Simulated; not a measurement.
## TiAl$_{2}$: geometry relaxation (part 1 of 2)

System: TiAl$_{2}$ (Cmmm, 6 atoms in the cell).
Method: DFT LDA, scalar-relativistic, plane waves, PAW, no spin polarisation.

The structure derives from an entry of the Crystallography Open Database. It belongs to a series of runs on one base structure; here: relaxed at 2 GPa.

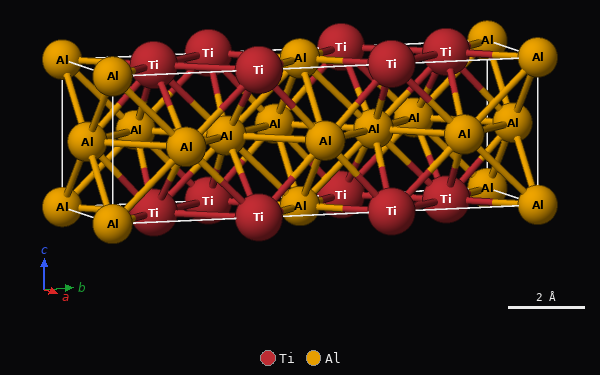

**Figure 1.** The input geometry (ball-and-stick view of the cell 2 times as large as that of the calculation, set on its symmetry axes, seen slightly off an axis). An atom can appear more than once, as a periodic image. Near neighbours in the periodic cell (some may lie outside the picture): Ti has 10 Al at 2.69 to 2.83 Å and 2 Ti at 2.96 Å; Al has 8 Al at 2.76 to 2.85 Å and 4 Ti at 2.69 to 2.71 Å; Al has 6 Al at 2.67 to 2.85 Å and 6 Ti at 2.76 to 2.83 Å.

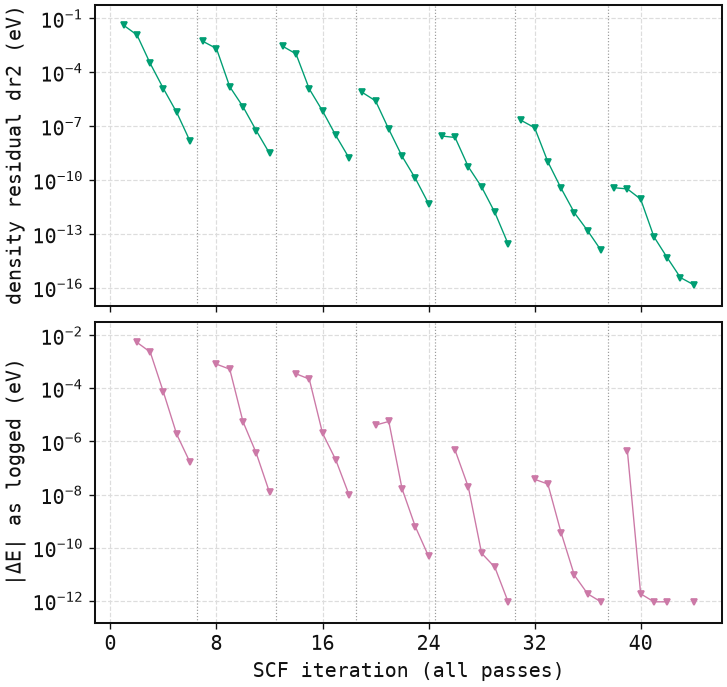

**Figure 2.** Convergence of the self-consistent field: density residual dr2 and size of the energy change against the SCF iteration. The dotted lines part the SCF passes of the relaxation: geometry steps, rejected trials and re-solves on a re-selected basis. The 7 passes take 6 to 7 iterations each, 44 in all.

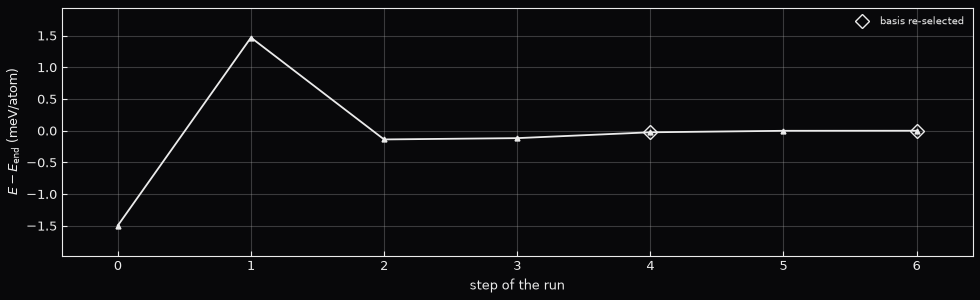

**Figure 3.** Progress of the relaxation, step by step (the first geometry is step 0 here and step 1 in the log).

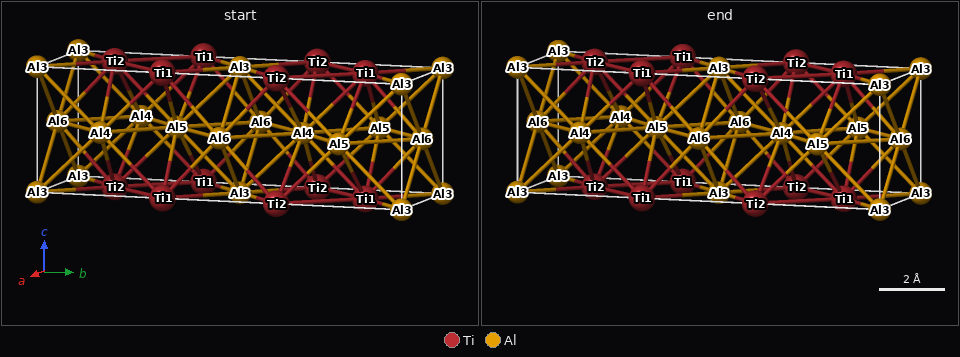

**Figure 4.** Before (left) and after (right) the relaxation, at one scale (ball-and-stick view of the cell 2 times as large as that of the calculation, set on its symmetry axes, seen slightly off an axis). The energy rises by 1.5 meV per atom in 4 geometry steps. With the target pressure of 2 GPa, the enthalpy E + pV changes by −1.5 meV per atom. Largest force component: 0.00047 eV/Å at the start, 0.00058 eV/Å at the end. Pressure: 0.00 GPa at the start and 2.00 GPa at the end. 1 further SCF at an unchanged geometry re-selected the plane-wave basis for the new cell. The atoms keep their places relative to the cell (all moves are under 0.005 Å). Cell: a 3.870 → 3.850 Å (−0.5 %), b 11.957 → 11.893 Å (−0.5 %), c 3.927 → 3.905 Å (−0.6 %). Volume −1.6 %. Among the contacts that change: Ti1–Ti2 2.964 → 2.946 Å, Al3–Al4 2.852 → 2.835 Å, Al4–Al6 2.833 → 2.816 Å, Ti1–Al5 2.764 → 2.749 Å. The space group stays Cmmm (No. 65). The energy change given includes the shifts at the re-selections in mid-walk, which come without any move. A last SCF at the same geometry on a re-selected plane-wave basis shifts the energy by +0.0 meV per atom. (Atoms are counted from 1 in the order of the input.)

The input that produced these results follows, with the program's output.

## Input file
```yaml
crystal:
  lattice:
    - [1.9351437895, -5.9782516268, 0.0]
    - [1.9351437895, 5.9782516268, 0.0]
    - [0.0, 0.0, 3.9266063367]
  atoms:
    - { symbol: Ti, position: [0.6561106338, 0.3438893662, 0.0] }
    - { symbol: Ti, position: [0.3438893662, 0.6561106338, 0.0] }
    - { symbol: Al, position: [0.0, 0.0, 0.0] }
    - { symbol: Al, position: [0.8269956922, 0.1730043078, 0.5] }
    - { symbol: Al, position: [0.1730043078, 0.8269956922, 0.5] }
    - { symbol: Al, position: [0.5, 0.5, 0.5] }
basis:
  ecutwfc: 420
kpoints:
  mp_grid: { grid: [10, 10, 10] }
hamiltonian:
  xc: lda
scf:
  occupations: { method: fermi_dirac, width: 0.15 }
output:
  forces: true
  stress: true
  eigenvalues: true
relax:
  adjacent_minimum: "off"
  f_tol: 0.001
  max_steps: 60
  cell: { stress_tol: 0.02, p_target: 2.0 }
```

Run as:
```bash
dft run input.yaml --threads 2 --pin off --max-ram 6144MiB --backend cpu --events-out ev --progress --plain --runs-dir out
```

## Log
```
band count auto-derived: 25 (N_el = 36.0; filled up to band 18; 24 by the electrons, moments and atoms)
Engine: dft, x86_64-unknown-linux-gnu
Pseudopotentials: kind: paw
Pseudopotential: Ti, paw, valence charge 12, recommended cutoff 420 eV (normal), Ti.paw
Pseudopotential: Al, paw, valence charge 3, recommended cutoff 420 eV (normal), Al.paw
Functional definition: SPW92
  exchange = slater_x
  correlation = pw_c
Crystal: 6 atoms, lattice volume = 90.852 Å³
Basis set: ecut = 420 eV, 1789 PW (Γ)
Bands: 25, of which v1, the nominal top of the filled ones, is band 18 counted from 1 (17 counted from 0)
Symmetry: 8 space group operations
Space group: Cmmm (ITA 65), of the structure as read, at distance tolerance 4.5e-5 Å
k-points: 186 of 1000
Non-local potential: Ti, projectors of the file, l = 0: 3, l = 1: 2, l = 2: 3, l = 3: 1
Non-local potential: Al, projectors of the file, l = 0: 2, l = 1: 2, l = 2: 1
PAW form: soft (Blöchl's): semilocal exchange-correlation on the pseudo side does not see the compensation charge
PAW frozen core: Ti, regenerated for the run's functional, and the local potential with it (the file was generated under x = pbe(κ = 0.804, μ = 0.2195149727645171), c = pbe(β = 0.06672455060314922))
PAW frozen core: Al, regenerated for the run's functional, and the local potential with it (the file was generated under x = pbe(κ = 0.804, μ = 0.2195149727645171), c = pbe(β = 0.06672455060314922))
PAW one-centre angular grid: Ti, 590 points (default); XC on 64 Gauss nodes
PAW one-centre angular grid: Al, 110 points (default); XC on 64 Gauss nodes
Initial density: superposition of atomic densities (neutral atoms: chi_scale 0, normalization atom), corrected by the library's trained network
Initial wavefunctions: pseudopotential atomic-orbital guess
Functional: x = slater, c = lda
SCF iter   1: F=—  HF=-6954.921227 eV  |F-HF|=—  |Δ(HF+E_count)|=         —  Δρ=5.27e-3  dr2=4.14e-2  ethr=1.77e-3  ⟨swp⟩=6.0  Hψ=23375  notcnv=0
preconditioner: auto → Kerker (q_TF=auto, 2.338 Å⁻¹)  [metal: Δε(μ)=0.008 eV  Ē_g=5.079 eV  σ=0.150 eV  W_gap=0.01  n_scr=18 (ndim 8)  ℏωp=17.4 eV  f_vac=0.000  D(μ)=2.79/eV (n_scr^D=26)]
SCF iter   2: F=—  HF=-6954.915805 eV  |F-HF|=—  |Δ(HF+E_count)|=   5.42e-3  Δρ=3.04e-3  dr2=1.21e-2  ethr=1.15e-4  ⟨swp⟩=1.0  Hψ=6138  notcnv=0
SCF iter   3: F=—  HF=-6954.913450 eV  |F-HF|=—  |Δ(HF+E_count)|=   2.35e-3  Δρ=4.45e-4  dr2=3.12e-4  ethr=3.36e-5  ⟨swp⟩=2.5  Hψ=6163  notcnv=0
SCF iter   4: F=—  HF=-6954.913378 eV  |F-HF|=—  |Δ(HF+E_count)|=   7.17e-5  Δρ=1.08e-4  dr2=1.22e-5  ethr=8.66e-7  ⟨swp⟩=2.1  Hψ=5867  notcnv=0
SCF iter   5: F=—  HF=-6954.913377 eV  |F-HF|=—  |Δ(HF+E_count)|=   1.86e-6  Δρ=2.51e-5  dr2=5.79e-7  ethr=3.38e-8  ⟨swp⟩=2.0  Hψ=6448  notcnv=0
SCF iter   6: F=-6954.913376 eV  HF=-6954.913376 eV  |F-HF|=6.69e-9  |Δ(HF+E_count)|=   1.65e-7  Δρ=4.25e-6  dr2=1.47e-8  ethr=2.78e-10  ⟨swp⟩=5.5  Hψ=18864  notcnv=0
SCF 1 converged in 6 iterations: F = -6954.913376 eV  dr2 = 1.47e-8
  greatest PAW one-centre occupation: 0.999 electrons in one spin orbital (limit 2), on the Ti atom at site 1 (counted from 0), in its partial waves of l = 0
relax step   1: F+E_penalty+E_count = -6954.91337639 eV  Δ(F+E_penalty+E_count) = +0.000e0 eV  max|allowed force component| = 4.671e-4 eV/Å  Δτ_max = 0.0000 Å  P = -0.001 GPa  Ω = 90.852 Å³  (6 SCF iters, dr2 threshold 1.00e-7 eV, accepted)
Crystal: 6 atoms, lattice volume = 88.803 Å³
Basis set: ecut = 420 eV, 1745 PW (Γ)
Initial density: handed on by an earlier stage of this run
Initial wavefunctions: those handed on with the density
iter 1 solved again at ethr=1.38e-5 eV; its pass at ethr=3.10e-3 eV (dr2=4.98e-3 eV) is discarded
SCF iter   1: F=—  HF=-6954.896948 eV  |F-HF|=—  |Δ(HF+E_count)|=         —  Δρ=1.42e-3  dr2=5.21e-3  ethr=1.38e-5  ⟨swp⟩=1.2  Hψ=25310  notcnv=0
preconditioner: auto → Kerker (q_TF=auto, 2.347 Å⁻¹)  [metal: Δε(μ)=0.009 eV  Ē_g=5.187 eV  σ=0.150 eV  W_gap=0.02  n_scr=18 (ndim 8)  ℏωp=17.6 eV  f_vac=0.000  D(μ)=2.73/eV (n_scr^D=26)]
SCF iter   2: F=—  HF=-6954.896130 eV  |F-HF|=—  |Δ(HF+E_count)|=   8.18e-4  Δρ=8.31e-4  dr2=2.10e-3  ethr=1.38e-5  ⟨swp⟩=1.0  Hψ=4650  notcnv=0
SCF iter   3: F=—  HF=-6954.895599 eV  |F-HF|=—  |Δ(HF+E_count)|=   5.31e-4  Δρ=1.10e-4  dr2=1.57e-5  ethr=5.82e-6  ⟨swp⟩=2.0  Hψ=5972  notcnv=0
SCF iter   4: F=—  HF=-6954.895593 eV  |F-HF|=—  |Δ(HF+E_count)|=   5.56e-6  Δρ=3.78e-5  dr2=1.21e-6  ethr=4.35e-8  ⟨swp⟩=2.0  Hψ=6589  notcnv=0
iter 5 did not close the SCF: its close was put off for the readings that it lacked (scf_convergence_deferred on its scf_iter line)
SCF iter   5: F=-6954.895593 eV  HF=-6954.895593 eV  |F-HF|=3.39e-8  |Δ(HF+E_count)|=   3.62e-7  Δρ=8.07e-6  dr2=5.61e-8  ethr=3.36e-9  ⟨swp⟩=2.7  Hψ=8166  notcnv=0
SCF iter   6: F=-6954.895593 eV  HF=-6954.895593 eV  |F-HF|=2.24e-9  |Δ(HF+E_count)|=   1.21e-8  Δρ=1.78e-6  dr2=3.06e-9  ethr=1.56e-10  ⟨swp⟩=2.1  Hψ=14760  notcnv=0
the search or the solves at the SCF's close seem to have found levels that the self-consistency loop had missed (the run counts 1). By its estimate they hold 1.38e-12 electrons. The energies and the density leave them out; if the run goes on with those levels, later outputs use occupations computed again with them
SCF 2 converged in 6 iterations: F = -6954.895593 eV  dr2 = 3.06e-9
relax step   2: F+E_penalty+E_count = -6954.89559298 eV  Δ(F+E_penalty+E_count) = +1.778e-2 eV  max|allowed force component| = 8.382e-2 eV/Å  Δτ_max = 0.0092 Å  P = +2.858 GPa  Ω = 88.803 Å³  energy of the carried Pulay correction = +8.977e-4 eV  (6 SCF iters, dr2 threshold 6.00e-7 eV, accepted)
Crystal: 6 atoms, lattice volume = 89.415 Å³
Basis set: ecut = 420 eV, 1753 PW (Γ)
iter 1 solved again at ethr=8.10e-6 eV; its pass at ethr=3.10e-3 eV (dr2=2.92e-3 eV) is discarded
SCF iter   1: F=—  HF=-6954.905814 eV  |F-HF|=—  |Δ(HF+E_count)|=         —  Δρ=1.00e-3  dr2=2.82e-3  ethr=8.10e-6  ⟨swp⟩=1.3  Hψ=22504  notcnv=0
preconditioner: auto → Kerker (q_TF=auto, 2.344 Å⁻¹)  [metal: Δε(μ)=0.018 eV  Ē_g=5.170 eV  σ=0.150 eV  W_gap=0.03  n_scr=18 (ndim 8)  ℏωp=17.6 eV  f_vac=0.000  D(μ)=2.74/eV (n_scr^D=26)]
SCF iter   2: F=—  HF=-6954.905458 eV  |F-HF|=—  |Δ(HF+E_count)|=   3.56e-4  Δρ=5.52e-4  dr2=1.06e-3  ethr=7.84e-6  ⟨swp⟩=1.0  Hψ=4651  notcnv=0
SCF iter   3: F=—  HF=-6954.905234 eV  |F-HF|=—  |Δ(HF+E_count)|=   2.24e-4  Δρ=7.28e-5  dr2=1.18e-5  ethr=2.94e-6  ⟨swp⟩=2.0  Hψ=5945  notcnv=0
SCF iter   4: F=—  HF=-6954.905232 eV  |F-HF|=—  |Δ(HF+E_count)|=   2.06e-6  Δρ=2.91e-5  dr2=7.04e-7  ethr=3.27e-8  ⟨swp⟩=2.0  Hψ=6540  notcnv=0
iter 5 did not close the SCF: its close was put off for the readings that it lacked (scf_convergence_deferred on its scf_iter line)
SCF iter   5: F=-6954.905232 eV  HF=-6954.905232 eV  |F-HF|=1.90e-8  |Δ(HF+E_count)|=   2.02e-7  Δρ=5.72e-6  dr2=3.02e-8  ethr=1.95e-9  ⟨swp⟩=2.2  Hψ=6511  notcnv=0
SCF iter   6: F=-6954.905232 eV  HF=-6954.905232 eV  |F-HF|=1.21e-9  |Δ(HF+E_count)|=   9.74e-9  Δρ=1.41e-6  dr2=1.69e-9  ethr=8.39e-11  ⟨swp⟩=1.7  Hψ=13931  notcnv=0
SCF 3 converged in 6 iterations: F = -6954.905232 eV  dr2 = 1.69e-9
relax step   3: F+E_penalty+E_count = -6954.90523167 eV  Δ(F+E_penalty+E_count) = -9.639e-3 eV  max|allowed force component| = 4.366e-3 eV/Å  Δτ_max = 0.0079 Å  P = +1.982 GPa  Ω = 89.415 Å³  energy of the carried Pulay correction = +6.270e-4 eV  (6 SCF iters, dr2 threshold 6.00e-7 eV, accepted)
Crystal: 6 atoms, lattice volume = 89.404 Å³
iter 1 solved again at ethr=2.07e-8 eV; its pass at ethr=3.10e-3 eV (dr2=7.44e-6 eV) is discarded
SCF iter   1: F=—  HF=-6954.905110 eV  |F-HF|=—  |Δ(HF+E_count)|=         —  Δρ=5.00e-5  dr2=7.56e-6  ethr=2.07e-8  ⟨swp⟩=3.0  Hψ=24413  notcnv=0
preconditioner: auto → Kerker (q_TF=auto, 2.344 Å⁻¹)  [metal: Δε(μ)=0.008 eV  Ē_g=5.167 eV  σ=0.150 eV  W_gap=0.01  n_scr=18 (ndim 8)  ℏωp=17.6 eV  f_vac=0.000  D(μ)=2.74/eV (n_scr^D=26)]
SCF iter   2: F=—  HF=-6954.905114 eV  |F-HF|=—  |Δ(HF+E_count)|=   4.15e-6  Δρ=2.67e-5  dr2=2.56e-6  ethr=2.07e-8  ⟨swp⟩=1.0  Hψ=4652  notcnv=0
SCF iter   3: F=—  HF=-6954.905109 eV  |F-HF|=—  |Δ(HF+E_count)|=   5.67e-6  Δρ=4.31e-6  dr2=6.66e-8  ethr=7.12e-9  ⟨swp⟩=2.1  Hψ=5898  notcnv=0
iter 4 did not close the SCF: its close was put off for the readings that it lacked (scf_convergence_deferred on its scf_iter line)
SCF iter   4: F=-6954.905108 eV  HF=-6954.905108 eV  |F-HF|=1.67e-9  |Δ(HF+E_count)|=   1.65e-8  Δρ=1.40e-6  dr2=2.09e-9  ethr=1.85e-10  ⟨swp⟩=2.0  Hψ=6047  notcnv=0
iter 5 did not close the SCF: its close was put off for the readings that it lacked (scf_convergence_deferred on its scf_iter line)
SCF iter   5: F=-6954.905108 eV  HF=-6954.905108 eV  |F-HF|=7.55e-11  |Δ(HF+E_count)|=  6.18e-10  Δρ=3.51e-7  dr2=1.23e-10  ethr=5.82e-12  ⟨swp⟩=2.2  Hψ=7443  notcnv=0
SCF iter   6: F=-6954.905108 eV  HF=-6954.905108 eV  |F-HF|=9.09e-13  |Δ(HF+E_count)|=  4.73e-11  Δρ=6.63e-8  dr2=4.78e-12  ethr=1.00e-12  ⟨swp⟩=1.9  Hψ=12386  notcnv=0
SCF 4 converged in 6 iterations: F = -6954.905108 eV  dr2 = 4.78e-12
relax step   4: F+E_penalty+E_count = -6954.90510850 eV  Δ(F+E_penalty+E_count) = +1.232e-4 eV  max|allowed force component| = 9.004e-4 eV/Å  Δτ_max = 0.0003 Å  P = +1.997 GPa  Ω = 89.404 Å³  energy of the carried Pulay correction = +6.318e-4 eV  (6 SCF iters, dr2 threshold 3.94e-9 eV, accepted)
Initial wavefunctions: pseudopotential atomic-orbital guess (no wavefunctions were taken with the density)
iter 1 solved again at ethr=1.50e-7 eV; its pass at ethr=3.10e-3 eV (dr2=5.39e-5 eV) is discarded
```

The LDA cell relaxation behind this (6 atoms in its input) took 42 s of wall time on 2 threads of Intel Xeon 6975P-C (Granite Rapids), with a peak memory of 0.68 GiB. The host was shared with other jobs. The program was a development build.
